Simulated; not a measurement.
**CH2Cl3Si: molecular dynamics (part 1 of 3)**

System: CH2Cl3Si, multiplicity 2.
Method: UKS BLYP-d3bjatm/def2-SVP.

The geometry comes from this level: PBE0-D4/def2-TZVP. Figures and captions count atoms from 1; the log counts them from 0 in places.

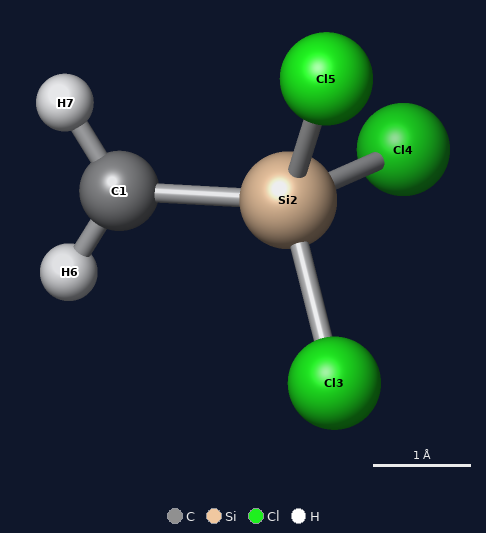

Figure 1. The starting structure (ball-and-stick view, seen at a tilt; atoms are numbered from 1 in the order of the input).

Input:
```yaml
crystal:
  periodic: [false, false, false]
  atoms:
    - {symbol: C, position_ang: [-0.226931, 0.723222, 0.889020]}
    - {symbol: Si, position_ang: [0.146022, -0.402240, -0.487190]}
    - {symbol: Cl, position_ang: [1.325368, -1.931393, 0.156244]}
    - {symbol: Cl, position_ang: [-1.559901, -1.206344, -1.263979]}
    - {symbol: Cl, position_ang: [1.101288, 0.602769, -1.977476]}
    - {symbol: H, position_ang: [-0.290530, 0.370998, 1.912633]}
    - {symbol: H, position_ang: [-0.434017, 1.774988, 0.725148]}
basis:
  gaussian: {orbitals: def2-SVP}
magnetization: {spin_polarized: true, initial_magnetization: 1}
hamiltonian: {xc: {name: BLYP}, dispersion: d3bjatm}
md: {timestep: 0.5 fs, n_steps: 50, ensemble: nve, temperature: 300, initial_velocities: maxwell_boltzmann, seed: 606}
```

Hardware: 4 threads of AMD EPYC, 23 GiB of memory available, shared host.

Run as:
```bash
dft run in.yaml --threads 4 --pin off --events-out ev --progress --plain --max-ram 10444MiB
```

Log:
```
Functional definition: BLYP
  name "BLYP"
  cite "Becke, Phys. Rev. A 38, 3098 (1988) doi:10.1103/PhysRevA.38.3098"
  cite "Lee, Yang & Parr, Phys. Rev. B 37, 785 (1988) doi:10.1103/PhysRevB.37.785"
  parameter beta = 0.0042
  parameter a = 0.04918
  parameter b = 0.132
  parameter c = 0.2533
  parameter d = 0.349
  exchange = b88_x(beta = beta)
  correlation = lyp_c(a = a, b = b, c = c, d = d)
1055 factors; their error is unknown
mean field evaluation 1: about -46482.9845 eV, gradient 5.0e1 eV
mean field evaluation 2: about -46386.4943 eV, gradient 9.9e1 eV
mean field evaluation 4: about -46501.2399 eV, gradient 7.0e0 eV
mean field evaluation 8: about -46501.5238 eV, gradient 8.1e-2 eV
mean field evaluation 16: about -46501.4510 eV, gradient 3.1e-5 eV
mean field -46501.45096961 eV, -1708.8968033177 hartree, gradient 3.1e-5 eV, S^2 0.752634; 0 other end points of the search recorded, 0 dependent functions left out
the calculation of the forces begins
reference -46501.45129253 eV, -1708.8968151848 hartree; 37, 36 occupied and 59, 60 virtual orbitals, 1055 factors
md step     0: t =     0.00 fs  T =   300.0 K  F+E_penalty+E_count = -46502.03093839 eV  E_kin = 0.193890 eV  conserved = -46501.83704839 eV  (29 SCF iters)
these checks for a lower state are left out or cut short: starts, cluster_reference, orbital_swaps, neighbouring_geometries, increment
1055 factors; their error is unknown
mean field -46501.45078652 eV, -1708.8967965891 hartree, gradient 5.0e-6 eV, S^2 0.752637; 0 other end points of the search recorded, 0 dependent functions left out
the calculation of the forces begins
reference -46501.45110954 eV, -1708.8968084600 hartree; 37, 36 occupied and 59, 60 virtual orbitals, 1055 factors
md step     1: t =     0.50 fs  T =   299.8 K  F+E_penalty+E_count = -46502.03085561 eV  E_kin = 0.193775 eV  conserved = -46501.83708079 eV  (30 SCF iters)
[... from here on the SCF iterations and repeated set-up lines of each step are left out, up to the last step ...]
md step     2: t =     1.00 fs  T =   301.4 K  F+E_penalty+E_count = -46502.03195842 eV  E_kin = 0.194814 eV  conserved = -46501.83714407 eV  (30 SCF iters)
md step     3: t =     1.50 fs  T =   303.4 K  F+E_penalty+E_count = -46502.03327675 eV  E_kin = 0.196063 eV  conserved = -46501.83721350 eV  (30 SCF iters)
md step     4: t =     2.00 fs  T =   304.0 K  F+E_penalty+E_count = -46502.03374641 eV  E_kin = 0.196483 eV  conserved = -46501.83726374 eV  (30 SCF iters)
md step     5: t =     2.50 fs  T =   302.2 K  F+E_penalty+E_count = -46502.03259990 eV  E_kin = 0.195321 eV  conserved = -46501.83727849 eV  (31 SCF iters)
md step     6: t =     3.00 fs  T =   297.6 K  F+E_penalty+E_count = -46502.02962119 eV  E_kin = 0.192366 eV  conserved = -46501.83725500 eV  (31 SCF iters)
md step     7: t =     3.50 fs  T =   290.9 K  F+E_penalty+E_count = -46502.02519195 eV  E_kin = 0.187989 eV  conserved = -46501.83720290 eV  (31 SCF iters)
md step     8: t =     4.00 fs  T =   283.2 K  F+E_penalty+E_count = -46502.02014410 eV  E_kin = 0.183005 eV  conserved = -46501.83713924 eV  (30 SCF iters)
md step     9: t =     4.50 fs  T =   276.0 K  F+E_penalty+E_count = -46502.01549300 eV  E_kin = 0.178410 eV  conserved = -46501.83708262 eV  (30 SCF iters)
md step    10: t =     5.00 fs  T =   270.9 K  F+E_penalty+E_count = -46502.01214268 eV  E_kin = 0.175094 eV  conserved = -46501.83704830 eV  (30 SCF iters)
md step    11: t =     5.50 fs  T =   268.6 K  F+E_penalty+E_count = -46502.01064157 eV  E_kin = 0.173597 eV  conserved = -46501.83704503 eV  (30 SCF iters)
md step    12: t =     6.00 fs  T =   269.2 K  F+E_penalty+E_count = -46502.01104153 eV  E_kin = 0.173968 eV  conserved = -46501.83707362 eV  (31 SCF iters)
md step    13: t =     6.50 fs  T =   271.9 K  F+E_penalty+E_count = -46502.01288590 eV  E_kin = 0.175759 eV  conserved = -46501.83712661 eV  (31 SCF iters)
md step    14: t =     7.00 fs  T =   275.6 K  F+E_penalty+E_count = -46502.01532912 eV  E_kin = 0.178139 eV  conserved = -46501.83718970 eV  (31 SCF iters)
md step    15: t =     7.50 fs  T =   278.7 K  F+E_penalty+E_count = -46502.01736605 eV  E_kin = 0.180122 eV  conserved = -46501.83724453 eV  (31 SCF iters)
md step    16: t =     8.00 fs  T =   279.8 K  F+E_penalty+E_count = -46502.01812378 eV  E_kin = 0.180850 eV  conserved = -46501.83727333 eV  (31 SCF iters)
md step    17: t =     8.50 fs  T =   278.3 K  F+E_penalty+E_count = -46502.01714130 eV  E_kin = 0.179877 eV  conserved = -46501.83726454 eV  (31 SCF iters)
md step    18: t =     9.00 fs  T =   274.4 K  F+E_penalty+E_count = -46502.01454668 eV  E_kin = 0.177328 eV  conserved = -46501.83721836 eV  (31 SCF iters)
md step    19: t =     9.50 fs  T =   269.1 K  F+E_penalty+E_count = -46502.01105014 eV  E_kin = 0.173901 eV  conserved = -46501.83714874 eV  (31 SCF iters)
md step    20: t =    10.00 fs  T =   264.0 K  F+E_penalty+E_count = -46502.00772353 eV  E_kin = 0.170643 eV  conserved = -46501.83708031 eV  (31 SCF iters)
md step    21: t =    10.50 fs  T =   260.8 K  F+E_penalty+E_count = -46502.00561996 eV  E_kin = 0.168581 eV  conserved = -46501.83703902 eV  (30 SCF iters)
md step    22: t =    11.00 fs  T =   260.5 K  F+E_penalty+E_count = -46502.00537396 eV  E_kin = 0.168333 eV  conserved = -46501.83704138 eV  (30 SCF iters)
md step    23: t =    11.50 fs  T =   262.8 K  F+E_penalty+E_count = -46502.00694976 eV  E_kin = 0.169863 eV  conserved = -46501.83708663 eV  (30 SCF iters)
md step    24: t =    12.00 fs  T =   266.9 K  F+E_penalty+E_count = -46502.00965262 eV  E_kin = 0.172496 eV  conserved = -46501.83715711 eV  (31 SCF iters)
md step    25: t =    12.50 fs  T =   271.0 K  F+E_penalty+E_count = -46502.01239755 eV  E_kin = 0.175171 eV  conserved = -46501.83722660 eV  (31 SCF iters)
md step    26: t =    13.00 fs  T =   273.6 K  F+E_penalty+E_count = -46502.01411319 eV  E_kin = 0.176842 eV  conserved = -46501.83727117 eV  (31 SCF iters)
md step    27: t =    13.50 fs  T =   273.6 K  F+E_penalty+E_count = -46502.01411198 eV  E_kin = 0.176834 eV  conserved = -46501.83727805 eV  (31 SCF iters)
md step    28: t =    14.00 fs  T =   270.8 K  F+E_penalty+E_count = -46502.01229297 eV  E_kin = 0.175045 eV  conserved = -46501.83724808 eV  (31 SCF iters)
md step    29: t =    14.50 fs  T =   266.0 K  F+E_penalty+E_count = -46502.00913179 eV  E_kin = 0.171939 eV  conserved = -46501.83719326 eV  (31 SCF iters)
md step    30: t =    15.00 fs  T =   260.5 K  F+E_penalty+E_count = -46502.00549450 eV  E_kin = 0.168363 eV  conserved = -46501.83713193 eV  (31 SCF iters)
md step    31: t =    15.50 fs  T =   255.7 K  F+E_penalty+E_count = -46502.00235589 eV  E_kin = 0.165274 eV  conserved = -46501.83708170 eV  (26 SCF iters)
md step    32: t =    16.00 fs  T =   252.9 K  F+E_penalty+E_count = -46502.00051605 eV  E_kin = 0.163460 eV  conserved = -46501.83705617 eV  (25 SCF iters)
md step    33: t =    16.50 fs  T =   252.7 K  F+E_penalty+E_count = -46502.00038230 eV  E_kin = 0.163320 eV  conserved = -46501.83706192 eV  (25 SCF iters)
md step    34: t =    17.00 fs  T =   254.9 K  F+E_penalty+E_count = -46502.00186197 eV  E_kin = 0.164764 eV  conserved = -46501.83709772 eV  (25 SCF iters)
md step    35: t =    17.50 fs  T =   258.7 K  F+E_penalty+E_count = -46502.00438353 eV  E_kin = 0.167229 eV  conserved = -46501.83715442 eV  (31 SCF iters)
md step    36: t =    18.00 fs  T =   262.8 K  F+E_penalty+E_count = -46502.00704283 eV  E_kin = 0.169826 eV  conserved = -46501.83721663 eV  (31 SCF iters)
md step    37: t =    18.50 fs  T =   265.5 K  F+E_penalty+E_count = -46502.00884764 eV  E_kin = 0.171581 eV  conserved = -46501.83726635 eV  (31 SCF iters)
md step    38: t =    19.00 fs  T =   265.7 K  F+E_penalty+E_count = -46502.00900639 eV  E_kin = 0.171719 eV  conserved = -46501.83728694 eV  (31 SCF iters)
md step    39: t =    19.50 fs  T =   262.9 K  F+E_penalty+E_count = -46502.00718645 eV  E_kin = 0.169917 eV  conserved = -46501.83726943 eV  (31 SCF iters)
md step    40: t =    20.00 fs  T =   257.5 K  F+E_penalty+E_count = -46502.00365057 eV  E_kin = 0.166433 eV  conserved = -46501.83721720 eV  (31 SCF iters)
md step    41: t =    20.50 fs  T =   250.7 K  F+E_penalty+E_count = -46501.99920078 eV  E_kin = 0.162054 eV  conserved = -46501.83714681 eV  (31 SCF iters)
md step    42: t =    21.00 fs  T =   244.2 K  F+E_penalty+E_count = -46501.99491793 eV  E_kin = 0.157834 eV  conserved = -46501.83708370 eV  (31 SCF iters)
md step    43: t =    21.50 fs  T =   239.4 K  F+E_penalty+E_count = -46501.99177002 eV  E_kin = 0.154718 eV  conserved = -46501.83705207 eV  (30 SCF iters)
md step    44: t =    22.00 fs  T =   237.0 K  F+E_penalty+E_count = -46501.99024014 eV  E_kin = 0.153175 eV  conserved = -46501.83706469 eV  (25 SCF iters)
md step    45: t =    22.50 fs  T =   236.8 K  F+E_penalty+E_count = -46501.99013330 eV  E_kin = 0.153017 eV  conserved = -46501.83711663 eV  (30 SCF iters)
md step    46: t =    23.00 fs  T =   237.5 K  F+E_penalty+E_count = -46501.99065190 eV  E_kin = 0.153464 eV  conserved = -46501.83718769 eV  (31 SCF iters)
md step    47: t =    23.50 fs  T =   237.4 K  F+E_penalty+E_count = -46501.99070467 eV  E_kin = 0.153453 eV  conserved = -46501.83725149 eV  (31 SCF iters)
md step    48: t =    24.00 fs  T =   235.2 K  F+E_penalty+E_count = -46501.98931208 eV  E_kin = 0.152026 eV  conserved = -46501.83728635 eV  (31 SCF iters)
md step    49: t =    24.50 fs  T =   230.0 K  F+E_penalty+E_count = -46501.98594282 eV  E_kin = 0.148660 eV  conserved = -46501.83728262 eV  (31 SCF iters)
these checks for a lower state are left out or cut short: starts, cluster_reference, orbital_swaps, neighbouring_geometries, increment
1055 factors; their error is unknown
mean field -46501.41792900 eV, -1708.8955890974 hartree, gradient 7.1e-6 eV, S^2 0.752952; 0 other end points of the search recorded, 0 dependent functions left out
the calculation of the forces begins
reference -46501.41825715 eV, -1708.8956011568 hartree; 37, 36 occupied and 59, 60 virtual orbitals, 1055 factors
1055 factors; their error is unknown
mean field evaluation 416: about -46501.4179 eV, gradient 6.4e-3 eV
mean field -46501.41792900 eV, -1708.8955890974 hartree, gradient 7.1e-6 eV, S^2 0.752952; 1 other end points of the search recorded, 0 dependent functions left out
the calculation of the forces begins
reference -46501.41825715 eV, -1708.8956011568 hartree; 37, 36 occupied and 59, 60 virtual orbitals, 1055 factors
md step    50: t =    25.00 fs  T =   221.9 K  F+E_penalty+E_count = -46501.98066776 eV  E_kin = 0.143424 eV  conserved = -46501.83724403 eV  (31 SCF iters)
```

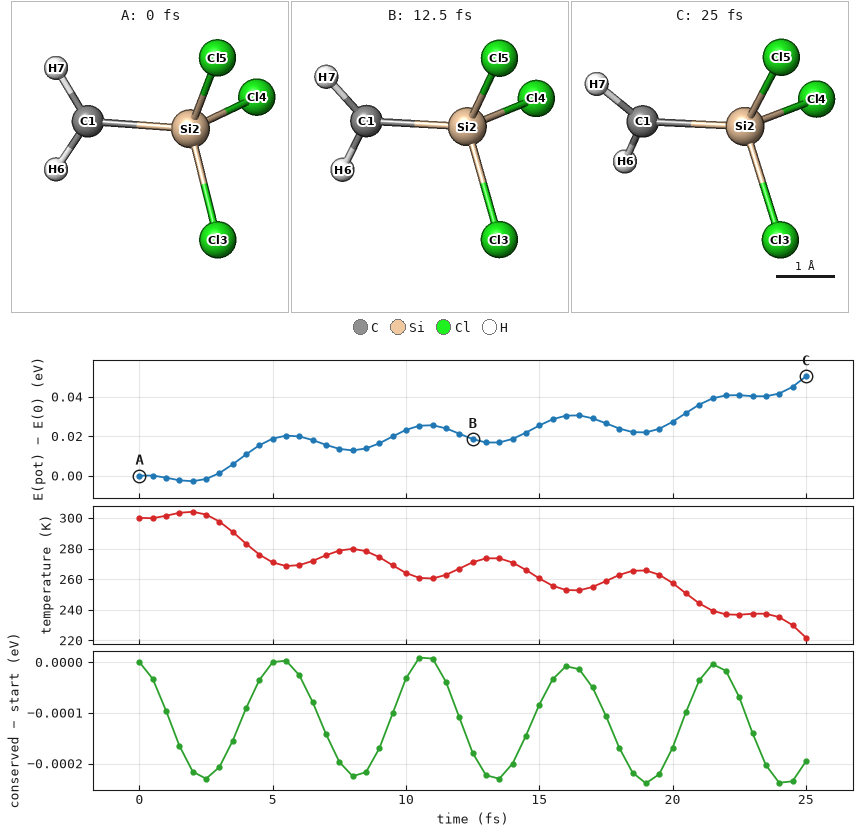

Figure 2. Frames of the molecular dynamics (ball-and-stick, seen at a tilt) above the curves, on which the letters mark them. The trajectory kept here has 51 frames over 25 fs. The temperature starts at 300 K, ranges from 222 to 304 K and averages 253 K over the second half. The potential energy ends 0.050 eV above its first value. The conserved quantity stays within 0.00025 eV. After an unweighted best fit of the last frame on the first, the root-mean-square displacement is 0.26 Å, and H6 has moved furthest (0.42 Å).

```
Total energy: -46501.98099591 eV, -1708.9162814250 hartree
Atom 0 at    -0.382579     0.730406     1.006266 Å, force     0.318584    -0.031030    -0.159569 eV/Å
Atom 1 at     0.152236    -0.308042    -0.445230 Å, force    -0.066333    -0.601275    -0.031045 eV/Å
Atom 2 at     1.325370    -1.961726     0.121774 Å, force    -0.004841     0.398196     0.186628 eV/Å
Atom 3 at    -1.545446    -1.226101    -1.236607 Å, force    -0.219217     0.153370    -0.013694 eV/Å
Atom 4 at     1.144934     0.578947    -2.053208 Å, force    -0.122854     0.243316     0.414370 eV/Å
Atom 5 at    -0.860576     0.211554     1.866541 Å, force     0.115053     0.124361    -0.277200 eV/Å
Atom 6 at    -0.225864     1.823628     1.118079 Å, force    -0.020392    -0.286939    -0.119491 eV/Å
Dipole moment:    -0.079249     0.327091     0.330082 e Å
```

Trajectory as extended XYZ (Å, eV, eV/Å), 51 frames, from step=0 to step=50:
```
7
Properties=species:S:1:pos:R:3:forces:R:3 step=0 time_fs=0.0 energy=-46502.03094 temperature=300.0
C    -0.2269    0.7232    0.8890    0.0561  -0.0983  -0.1240
Si    0.1460   -0.4022   -0.4872   -0.0434   0.2401   0.2918
Cl    1.3254   -1.9314    0.1562    0.5192  -0.6709   0.3127
Cl   -1.5599   -1.2063   -1.2640   -0.7833  -0.3401  -0.3223
Cl    1.1013    0.6028   -1.9775    0.4181   0.4714  -0.6488
H    -0.2905    0.3710    1.9126   -0.0435  -0.1918   0.5758
H    -0.4340    1.7750    0.7251   -0.1232   0.5897  -0.0851
7
Properties=species:S:1:pos:R:3:forces:R:3 step=1 time_fs=0.5 energy=-46502.03086 temperature=299.8
C    -0.2308    0.7218    0.8895    0.0564  -0.0535  -0.0491
Si    0.1462   -0.3994   -0.4868   -0.0393   0.1772   0.2847
Cl    1.3249   -1.9316    0.1551    0.5087  -0.6479   0.3113
Cl   -1.5584   -1.2063   -1.2629   -0.7940  -0.3414  -0.3272
Cl    1.1015    0.6013   -1.9780    0.4304   0.4910  -0.6628
H    -0.2978    0.3643    1.9126   -0.0479  -0.1796   0.5269
H    -0.4266    1.7779    0.7333   -0.1143   0.5542  -0.0839
7
Properties=species:S:1:pos:R:3:forces:R:3 step=2 time_fs=1.0 energy=-46502.03196 temperature=301.4
C    -0.2347    0.7204    0.8900    0.0443   0.0287   0.0632
Si    0.1464   -0.3965   -0.4865   -0.0348   0.1128   0.2754
Cl    1.3244   -1.9319    0.1540    0.4976  -0.6239   0.3095
Cl   -1.5569   -1.2064   -1.2619   -0.8032  -0.3420  -0.3314
Cl    1.1017    0.5999   -1.9786    0.4420   0.5097  -0.6755
H    -0.3052    0.3571    1.9137   -0.0492  -0.1493   0.4326
H    -0.4194    1.7821    0.7412   -0.0968   0.4640  -0.0738
```

Cost: the run behind this (7 atoms in its input) took 58 s of wall time on 4 threads of AMD EPYC 7B13. The machine was shared with other jobs. The program was a development build.
